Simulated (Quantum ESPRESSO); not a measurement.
# BN (P6_3/mmc): from the cell to the phonon bands, part 2 of 3

Wanted: phonon bands, density of states and zone-centre response of BN (P6_3/mmc).

Quantum ESPRESSO 7.5; DFT LDA, scalar-relativistic, plane waves, PseudoDojo norm-conserving pseudopotentials.

So far. Step 2 (A first look): A gap of 4.3 eV opens on this mesh, so the crystal is taken as an insulator; the start stands at -2.9 GPa. Step 4 (Self-consistent run for the response): The cell stands at -0.0057 GPa, close enough for phonons. The relaxed cell has a = 2.489, c = 6.481 Å (conventional setting).

The database entry behind the starting cell differs from later determinations by our own check (about 0.3 % short, minor phase), so it need not match the best structure at ambient conditions.

**5. Linear response on the mesh**

Linear response treats each wavevector in the unit cell, with no supercell; the 2×2×2 mesh fixes the range of the force constants to be had.

The input, ph.in:

```
phonons
 &inputph
    prefix='x',
    outdir='./tmp',
    fildyn='x.dyn',
    tr2_ph=1.0d-18,
    epsil=.true.,
    ldisp=.true.,
    nq1=2,
    nq2=2,
    nq3=2,
 /
```

Command:

```sh
$ OMP_NUM_THREADS=1 mpirun -n 4 ph.x -nk 4 -in ph.in > ph.out
```

Numbers of over 12 decimals in the logs are rounded to 6 here.

What it wrote:

```text
[banners, grids, parts of the stress and lines that vanish by symmetry left out]
[banner, memory and clock lines left out]
Program PHONON v.7.5

[...]
Exchange-correlation= PW
                           (   1   4   0   0   0   0   0)
[...]
(   4 q-points):
[...]
kinetic-energy cut-off    =      84.0000  Ry
     charge density cut-off    =     336.0000  Ry
     convergence threshold     =      1.0E-18
[...]
Exchange-correlation= PW
                           (   1   4   0   0   0   0   0)
[...]
q = (   0.0000000   0.0000000   0.0000000 )
     25 Sym.Ops. (with q -> -q+G )
     G cutoff =  188.3011  (  24377 G-vectors)     FFT grid: ( 27, 27, 72)
     number of k points=    57
[...]
Mode symmetry, D_6h(6/mmm) point group:
[...]
Dielectric constant
[...]
End of electric fields calculation
          Dielectric constant in cartesian axis
          (       4.848232130       0.000000000      -0.000000000 )
          (       0.000000000       4.848232126       0.000000000 )
          (       0.000000000      -0.000000000       2.848472423 )
          Effective charges (d Force / dE) in cartesian axis without acoustic sum rule applied (asr)
           atom    1  B     Mean Z*:        2.07153
      Ex  (        2.69764       -0.00000       -0.00000 )
      Ey  (       -0.00000        2.69764        0.00000 )
      Ez  (       -0.00000        0.00000        0.81932 )
           atom    2  B     Mean Z*:        2.07153
      Ex  (        2.69764       -0.00000       -0.00000 )
      Ey  (        0.00000        2.69764        0.00000 )
      Ez  (       -0.00000        0.00000        0.81932 )
           atom    3  N     Mean Z*:       -2.07146
      Ex  (       -2.69759        0.00000        0.00000 )
      Ey  (        0.00000       -2.69759        0.00000 )
      Ez  (        0.00000        0.00000       -0.81921 )
           atom    4  N     Mean Z*:       -2.07146
      Ex  (       -2.69759        0.00000        0.00000 )
      Ey  (        0.00000       -2.69759        0.00000 )
      Ez  (        0.00000        0.00000       -0.81921 )
          Effective charges Sum: Mean:        0.00014
[...]
Effective charges (d Force / dE) in cartesian axis with asr applied:
           atom    1  B     Mean Z*:        2.07150
[...]
atom    2  B     Mean Z*:        2.07150
[...]
atom    3  N     Mean Z*:       -2.07150
[...]
atom    4  N     Mean Z*:       -2.07150
[...]
Representation #   1 mode #   1
[...]
End of self-consistent calculation
     Convergence has been achieved
     Representation #   2 mode #   2
[...]
End of self-consistent calculation
     Convergence has been achieved
     Representation #   3 modes #   3   4
[...]
End of self-consistent calculation
     Convergence has been achieved
     Representation #   4 modes #   5   6
[...]
End of self-consistent calculation
     Convergence has been achieved
     Representation #   5 mode #   7
[...]
Convergence has been achieved
     Representation #   6 mode #   8
[...]
Convergence has been achieved
     Representation #   7 modes #   9  10
[...]
Convergence has been achieved
     Representation #   8 modes #  11  12
[...]
Convergence has been achieved
[...]
Dielectric constant in cartesian axis
          (       4.848232130       0.000000000      -0.000000000 )
          (       0.000000000       4.848232126       0.000000000 )
          (       0.000000000      -0.000000000       2.848472423 )
          Effective charges (d Force / dE) in cartesian axis without acoustic sum rule applied (asr)
           atom    1  B     Mean Z*:        2.07153
      Ex  (        2.69764       -0.00000       -0.00000 )
      Ey  (       -0.00000        2.69764        0.00000 )
      Ez  (       -0.00000        0.00000        0.81932 )
           atom    2  B     Mean Z*:        2.07153
      Ex  (        2.69764       -0.00000       -0.00000 )
      Ey  (        0.00000        2.69764        0.00000 )
      Ez  (       -0.00000        0.00000        0.81932 )
           atom    3  N     Mean Z*:       -2.07146
      Ex  (       -2.69759        0.00000        0.00000 )
      Ey  (        0.00000       -2.69759        0.00000 )
      Ez  (        0.00000        0.00000       -0.81921 )
           atom    4  N     Mean Z*:       -2.07146
      Ex  (       -2.69759        0.00000        0.00000 )
      Ey  (        0.00000       -2.69759        0.00000 )
      Ez  (        0.00000        0.00000       -0.81921 )
          Effective charges Sum: Mean:        0.00014
[...]
Effective charges (d Force / dE) in cartesian axis with asr applied:
           atom    1  B     Mean Z*:        2.07150
[...]
atom    2  B     Mean Z*:        2.07150
[...]
atom    3  N     Mean Z*:       -2.07150
[...]
atom    4  N     Mean Z*:       -2.07150
[...]
Effective charges (d P / du) in cartesian axis
[...]
q = (    0.000000000   0.000000000   0.000000000 )
[...]
freq (    1) =       0.046319 [THz] =       1.545022 [cm-1]
     freq (    2) =       0.046319 [THz] =       1.545022 [cm-1]
     freq (    3) =       0.057107 [THz] =       1.904899 [cm-1]
     freq (    4) =       1.517396 [THz] =      50.614881 [cm-1]
     freq (    5) =       1.517396 [THz] =      50.614881 [cm-1]
     freq (    6) =       3.426651 [THz] =     114.300779 [cm-1]
     freq (    7) =      22.669047 [THz] =     756.158022 [cm-1]
     freq (    8) =      24.502957 [THz] =     817.330676 [cm-1]
     freq (    9) =      41.550289 [THz] =    1385.968458 [cm-1]
     freq (   10) =      41.550289 [THz] =    1385.968459 [cm-1]
     freq (   11) =      41.551610 [THz] =    1386.012527 [cm-1]
     freq (   12) =      41.551610 [THz] =    1386.012528 [cm-1]
[...]
Mode symmetry, D_6h(6/mmm) point group:
     freq (   1-   2) =          1.5  [cm-1]   --> E_1u            I
     freq (   3-   3) =          1.9  [cm-1]   --> A_2u            I
     freq (   4-   5) =         50.6  [cm-1]   --> E_2g            R
     freq (   6-   6) =        114.3  [cm-1]   --> B_1g
     freq (   7-   7) =        756.2  [cm-1]   --> A_2u            I
     freq (   8-   8) =        817.3  [cm-1]   --> B_1g
     freq (   9-  10) =       1386.0  [cm-1]   --> E_2g            R
     freq (  11-  12) =       1386.0  [cm-1]   --> E_1u            I
[...]
Representation #   1 modes #   1   2   3   4
[...]
Convergence has been achieved
[...]
Convergence has been achieved
[...]
Convergence has been achieved
     Representation #   4 modes #   9  10  11  12
[...]
Convergence has been achieved
[...]
q = (    0.000000000   0.000000000  -0.192033629 )
[...]
freq (    1) =       1.070410 [THz] =      35.705043 [cm-1]
     freq (    2) =       1.070410 [THz] =      35.705043 [cm-1]
[...]
Mode symmetry, D_2h (mmm)  point group:
[...]
Convergence has been achieved
[...]
Convergence has been achieved
[...]
Representation #  11 mode #  11
[...]
Convergence has been achieved
     Representation #  12 mode #  12
[...]
Convergence has been achieved
[...]
q = (    0.000000000  -0.577350269   0.000000000 )
[...]
Mode symmetry, D_2h (mmm)  point group:
     freq (   1-   1) =        319.6  [cm-1]   --> B_1u
     freq (   2-   2) =        320.9  [cm-1]   --> B_2g
     freq (   3-   3) =        550.0  [cm-1]   --> B_1g
     freq (   4-   4) =        552.9  [cm-1]   --> B_2u
     freq (   5-   5) =        606.0  [cm-1]   --> B_2g
     freq (   6-   6) =        626.2  [cm-1]   --> B_1u
     freq (   7-   7) =       1166.7  [cm-1]   --> B_3u
     freq (   8-   8) =       1168.9  [cm-1]   --> A_g
     freq (   9-   9) =       1286.4  [cm-1]   --> B_1g
     freq (  10-  10) =       1287.3  [cm-1]   --> B_2u
     freq (  11-  11) =       1308.6  [cm-1]   --> A_g
     freq (  12-  12) =       1318.9  [cm-1]   --> B_3u
[...]
Convergence has been achieved
[...]
Convergence has been achieved
[...]
Convergence has been achieved
[...]
Convergence has been achieved
     Representation #   5 modes #   9  10
[...]
End of self-consistent calculation
     Convergence has been achieved
     Representation #   6 modes #  11  12
[...]
End of self-consistent calculation
     Convergence has been achieved
[...]
q = (    0.000000000  -0.577350269  -0.192033629 )
[...]
freq (    5) =      18.482343 [THz] =     616.504602 [cm-1]
     freq (    6) =      18.482343 [THz] =     616.504602 [cm-1]
     freq (    7) =      35.013366 [THz] =    1167.920172 [cm-1]
     freq (    8) =      35.013366 [THz] =    1167.920172 [cm-1]
     freq (    9) =      38.580381 [THz] =    1286.903005 [cm-1]
     freq (   10) =      38.580381 [THz] =    1286.903005 [cm-1]
     freq (   11) =      39.395826 [THz] =    1314.103292 [cm-1]
     freq (   12) =      39.395826 [THz] =    1314.103292 [cm-1]
 **************************************************************************
```

Run time: 22 min. Hardware: 4 MPI ranks of Arm Neoverse V1, shared host; 88 min of CPU time.

This step gave:

```
miss of the charge sum rule                                        : 2.20e-4 e
largest acoustic frequency at the zone centre before the sum rule  : 1.9 cm⁻¹
highest optical zone-centre mode (no LO-TO term)                   : 1386 cm⁻¹
lowest optical zone-centre mode                                    : 50.61 cm⁻¹
mean high-frequency dielectric constant                            : 4.182
largest Born charge in size (third of the trace)                   : 2.071 e
lowest mode on the q mesh (acoustic ones at the zone centre apart) : 35.71 cm⁻¹
```

Frequencies (cm⁻¹) at each irreducible wavevector; negative means imaginary. Frequencies by wavevector:

```csv
q (fractions),star,mode 1,mode 2,mode 3,mode 4,mode 10,mode 11,mode 12
0 0 0,1,1.55,1.55,1.9,50.61,1386,1386,1386
0 0 -0.5,1,35.71,35.71,35.71,35.71,1386,1386,1386
0 -0.5 0,3,319.6,320.9,550,552.9,1287,1309,1319
0 -0.5 -0.5,3,321.5,321.5,551.5,551.5,1287,1314,1314
```

Born charge (rows field, columns displacement), before the sum rule (e), principal values of the symmetric part by kind of site:

```csv
atom,atoms with these values,low,middle,high,mean
B1,2,0.82,2.70,2.70,2.07
N3,2,-2.70,-2.70,-0.82,-2.07
```

In full for B1:

```
2.70 0.00 0.00
0.00 2.70 0.00
0.00 0.00 0.82
```

High-frequency dielectric tensor:

```
4.85 0.00 0.00
0.00 4.85 0.00
0.00 0.00 2.85
```

The acoustic modes at Γ come out as far as 1.9 cm⁻¹ from zero, where they should vanish, a small numerical error; the Born charges miss their sum rule by 2.2e-4 e, which is good.

**6. Fourier transform to real space**

The dynamical matrices of the mesh are Fourier-transformed to force constants in real space, after the long-range dipole part is taken out.

The input, q2r.in:

```
 &input
    fildyn='x.dyn',
    zasr='crystal',
    flfrc='x.fc',
 /
```

Command:

```sh
$ q2r.x < q2r.in > q2r.out
```

What it wrote:

```text
[banners, grids, parts of the stress and lines that vanish by symmetry left out]
[banner, memory and clock lines left out]
Program Q2R v.7.5

  reading grid info from file x.dyn0

  reading force constants from file x.dyn1
 macroscopic fields = T
   4.84823   0.00000   0.00000
   0.00000   4.84823  -0.00000
[...]
na=            1
[...]
na=            2
[...]
na=            3
[...]
na=            4
[...]
0.00000  -2.69759   0.00000
   0.00000   0.00000  -0.81921
  Norm of the difference between old and new effective charges:    0.000131646
  alpha Ewald:   0.560420
  nqs=            1
 q=   0.00000000  0.00000000  0.00000000
  reading force constants from file x.dyn2
  alpha Ewald:   0.560420
  nqs=            1
 q=   0.00000000  0.00000000 -0.19203363
  reading force constants from file x.dyn3
  alpha Ewald:   0.560420
  nqs=            3
[...]
reading force constants from file x.dyn4
  alpha Ewald:   0.560420
  nqs=            3
[...]
q=   0.50000000  0.28867513  0.19203363
 q=  -0.50000000  0.28867513  0.19203363

      q-space grid ok, #points =    8

      fft-check warning: sum of imaginary terms = 4.690111E-09
```

Wall time 0.48 s (1 thread).

**7. Interpolated phonon bands**

From the force constants any wavevector is cheap; points of the mesh come back as solved, but for the sum rule and, in polar crystals, the LO-TO term at Γ; the rest is interpolation.

The input, matdyn.in:

```
 &input
    asr='crystal',
    flfrc='x.fc',
    flfrq='x.freq',
    flvec='x.modes',
    q_in_band_form=.true.,
    q_in_cryst_coord=.true.,
 /
12
  0.0000000   0.0000000   0.0000000  12  ! GAMMA
  0.5000000   0.0000000   0.0000000  12  ! M
  0.3333333   0.3333333   0.0000000  12  ! K
  0.0000000   0.0000000   0.0000000  12  ! GAMMA
  0.0000000   0.0000000   0.5000000  12  ! A
  0.5000000   0.0000000   0.5000000  12  ! L
  0.3333333   0.3333333   0.5000000  12  ! H
  0.0000000   0.0000000   0.5000000   1  ! A
  0.5000000   0.0000000   0.5000000  12  ! L
  0.5000000   0.0000000   0.0000000   1  ! M
  0.3333333   0.3333333   0.5000000  12  ! H
  0.3333333   0.3333333   0.0000000   1  ! K
```

Command:

```sh
$ matdyn.x -in matdyn.in > matdyn.out
```

What it wrote:

```text
[banner, memory and clock lines left out]
Program MATDYN v.7.5

 mass for atomic type   1 not given; uses mass from file x.fc
 mass for atomic type   2 not given; uses mass from file x.fc
 Norm of the difference between old and new effective charges:    0.000000

 Norm of the difference between old and new force-constants:   7.94767e-06
```

The job ended after 0.56 s (1 thread).

Numbers from this step:

```
lowest frequency on the path : 0 cm⁻¹
```

Matdyn.x, sum rule crystal. The phonon branches at the labelled points (cm⁻¹):

```csv
point,branch 1,branch 2,branch 3,branch 4,branch 9,branch 10,branch 11,branch 12
Γ,0,0,0,51,1386,1386,1386,1618
M,320,321,550,553,1286,1287,1309,1319
K,336,336,599,599,1179,1179,1337,1344
Γ,0,0,0,51,1386,1386,1386,1618
A,36,36,36,36,1386,1386,1386,1386
L,322,322,552,552,1287,1287,1314,1314
H,339,339,599,599,1179,1179,1341,1341
A,36,36,36,36,1386,1386,1386,1386
jump to L,322,322,552,552,1287,1287,1314,1314
M,320,321,550,553,1286,1287,1309,1319
jump to H,339,339,599,599,1179,1179,1341,1341
K,336,336,599,599,1179,1179,1337,1344
```

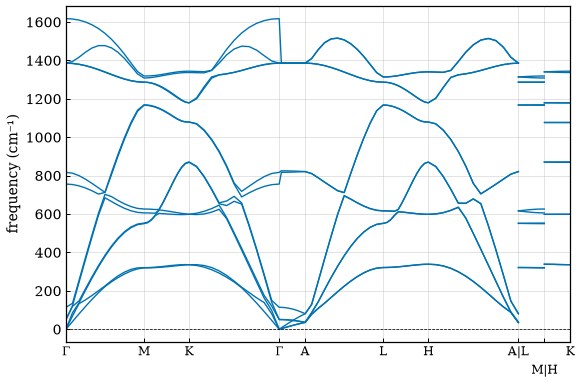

Phonon branches along the path.

All branches are real along the path.

**8. Density of states**

Sums over the zone need many more wavevectors than were solved, so the interpolation is sampled on a dense mesh.

The input, matdyn.in:

```
 &input
    asr='crystal',
    flfrc='x.fc',
    dos=.true.,
    fldos='x.dos',
    nk1=21,
    nk2=21,
    nk3=7,
    deltaE=1.0,
 /
```

Command:

```sh
$ matdyn.x -in matdyn.in > matdyn.out
```

What it wrote:

```text
[banner, memory and clock lines left out]
Program MATDYN v.7.5

 mass for atomic type   1 not given; uses mass from file x.fc
 mass for atomic type   2 not given; uses mass from file x.fc
 Norm of the difference between old and new effective charges:    0.000000

 Norm of the difference between old and new force-constants:   7.94767e-06
```

Run time: 43 s. Hardware: 1 thread.

Numbers from this step:

```yaml
share_of_modes_beyond_3i_cm_minus1_on_the_dense_interpolated_mesh: 0
```

The phonon density of states has structure finer than the step of the table below, so its rows give means over 50 cm⁻¹, whole bins alone (the curve runs from 0 to 1610 cm⁻¹). Peaks (cm⁻¹: height): total 320.0: 0.0364, 610.0: 0.0324, 1080.0: 0.00958, 1340.0: 0.0456, 1480.0: 0.0119; B 610.0: 0.0275, 1340.0: 0.0288; N 320.0: 0.0321, 670.0: 0.0061, 1080.0: 0.00818, 1340.0: 0.0168.

Tetrahedra. Table of phonon density of states by wavenumber; means over each step; values in 1/cm⁻¹/cell:

```csv
wavenumber (cm⁻¹),total,B,N
50,4.7e-4,2.0e-4,2.6e-4
100,0.00189,8.1e-4,0.00108
150,0.00410,0.00169,0.00241
200,0.00594,0.00224,0.00371
250,0.00900,0.00281,0.00619
300,0.0195,0.00341,0.0161
350,0.00898,0.00150,0.00747
400,0.00324,0.00143,0.00182
450,0.00394,0.00174,0.00221
500,0.00513,0.00227,0.00286
550,0.00766,0.00342,0.00423
600,0.0190,0.0147,0.00431
650,0.0190,0.0135,0.00555
700,0.0103,0.00594,0.00440
750,0.00883,0.00461,0.00422
800,0.00546,0.00247,0.00299
850,0.00348,0.00136,0.00212
900,0.00265,9.9e-4,0.00166
950,0.00312,0.00111,0.00202
1000,0.00381,0.00124,0.00257
1050,0.00536,0.00134,0.00402
1100,0.00591,9.4e-4,0.00497
1150,0.00306,3.0e-4,0.00276
1200,0.00181,0.00159,2.2e-4
1250,0.00436,0.00320,0.00115
1300,0.0196,0.0114,0.00822
1350,0.0276,0.0174,0.0102
1400,0.00812,0.00525,0.00286
1450,0.00792,0.00488,0.00304
1500,0.00695,0.00413,0.00282
1550,0.00296,0.00172,0.00124
```

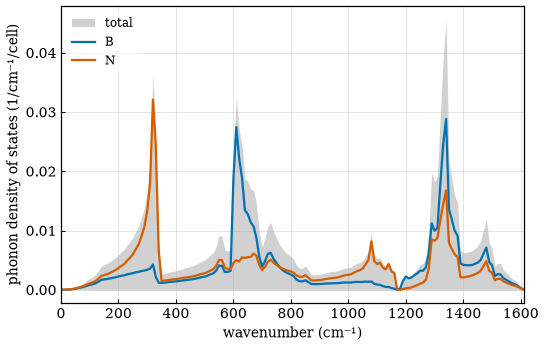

Phonon density of states against wavenumber.

**9. Zone-centre analysis**

A rigid shift of the crystal must cost nothing, but grids and finite bases break this; the acoustic sum rule is imposed before the matrix is diagonalised again. With Born charges the intensities follow, and the static dielectric tensor.

The input, dynmat.in:

```
 &input
    fildyn='x.dyn1',
    asr='crystal',
    fileig='dynmat.eig',
    lperm=.true.,
 /
```

Command:

```sh
$ dynmat.x -in dynmat.in > dynmat.out
```

What it wrote:

```text
[banner, memory and clock lines left out]
Program DYNMAT v.7.5

     Reading Dynamical Matrix from file x.dyn1
     ...Force constants read
     ...epsilon and Z* read
     Acoustic Sum Rule: || Z*(ASR) - Z*(orig)|| =    1.316457E-04
     Acoustic Sum Rule: ||dyn(ASR) - dyn(orig)||=    2.247940E-05
     A direction for q was not specified:TO-LO splitting will be absent

     Polarizability (A^3 units)
     multiply by 0.485308 for Clausius-Mossotti correction
        10.648496    0.000000    0.000000
         0.000000   10.648496   -0.000000
        -0.000000    0.000000    5.114933

     IR activities are in (D/A)^2/amu units

# mode   [cm-1]    [THz]      IR
    1     -0.00   -0.0000    0.0000
    2     -0.00   -0.0000    0.0000
    3      0.00    0.0000    0.0000
    4     50.61    1.5174    0.0000
    5     50.61    1.5174    0.0000
    6    114.30    3.4267    0.0000
    7    756.16   22.6691    5.0761
    8    817.33   24.5030    0.0000
    9   1385.97   41.5503    0.0000
   10   1385.97   41.5503    0.0000
   11   1386.01   41.5516   55.0348
   12   1386.01   41.5516   55.0348

Electronic dielectric permittivity tensor (relative, adimensional)
         4.848232    0.000000    0.000000
         0.000000    4.848232   -0.000000
        -0.000000    0.000000    2.848472

 ... with zone-center polar mode contributions
         6.605422   -0.000000   -0.000000
        -0.000000    6.605422    0.000000
        -0.000000    0.000000    3.392997

[end of the log left out, with the tail of the file of modes that dynmat.x writes under the same name]
```

It took 0.49 s on 1 thread.

Numbers from this step:

```
mean static dielectric constant : 5.535
```

Unit eigenvectors of the mass-weighted matrix after the sum rule; no LO-TO term. Modes at Γ, with each element's share of the kinetic energy:

```csv
mode,frequency (cm⁻¹),B %,N %
1,0.0,44,56
2,0.0,44,56
3,0.0,44,56
4,50.6,44,56
5,50.6,44,56
6,114.3,44,56
7,756.2,56,44
8,817.3,56,44
9,1386.0,56,44
10,1386.0,56,44
11,1386.0,56,44
12,1386.0,56,44
```

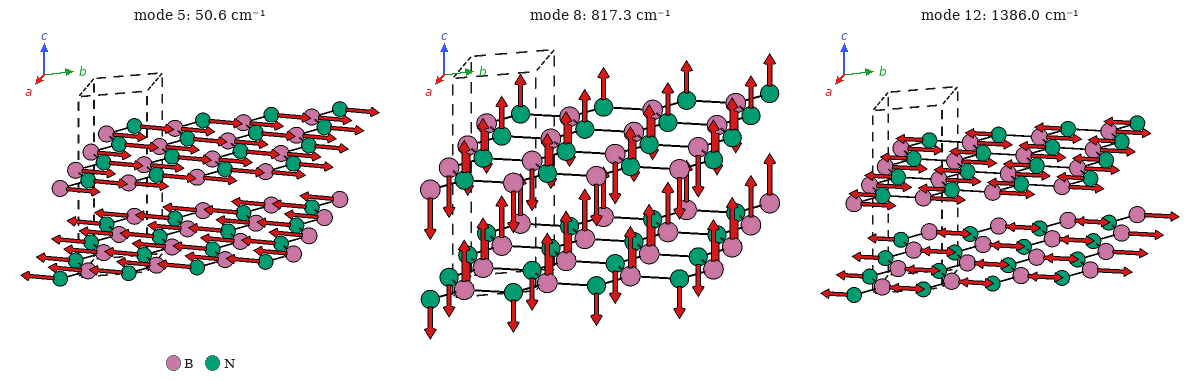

Displacement patterns of modes 5, 8 and 12 at Γ; arrows are exaggerated. 4×4×1 cells are drawn.

Degenerate modes summed, no LO-TO term. Lines of the infrared spectrum (strongest = 100):

```csv
position (cm⁻¹),lines merged,"IR intensity, relative"
51,2,0.0
114,1,0.0
756,1,4.6
817,1,0.0
1386,4,100
```

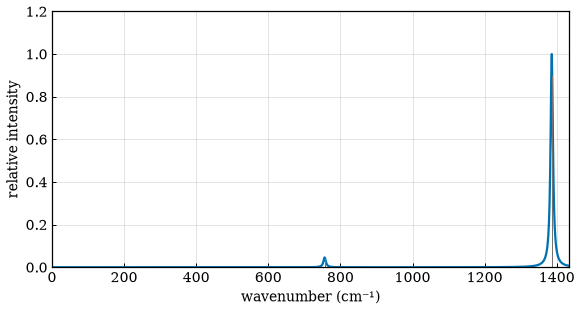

The infrared spectrum, broadened with Lorentzians of width 8 cm⁻¹; bars mark the lines.

Static dielectric tensor (ions relaxed, fixed cell):

```
6.61 0.00 0.00
0.00 6.61 0.00
0.00 0.00 3.39
```

The rule moves no optical mode by more than 0.1 cm⁻¹.

(Continued in part 3 of 3.)

[Host names and launcher messages were left out of these logs when they were recorded.]

[Logs are printed without paths, hosts, clocks, repeated set-up lines and the standing remarks that a program may print on its own settings, such as how far it seeks lower states.]

[Hosts, paths, dates, database ids (printed as entryN), source tags and the programs' standing remarks are cut or masked in the printed files.]
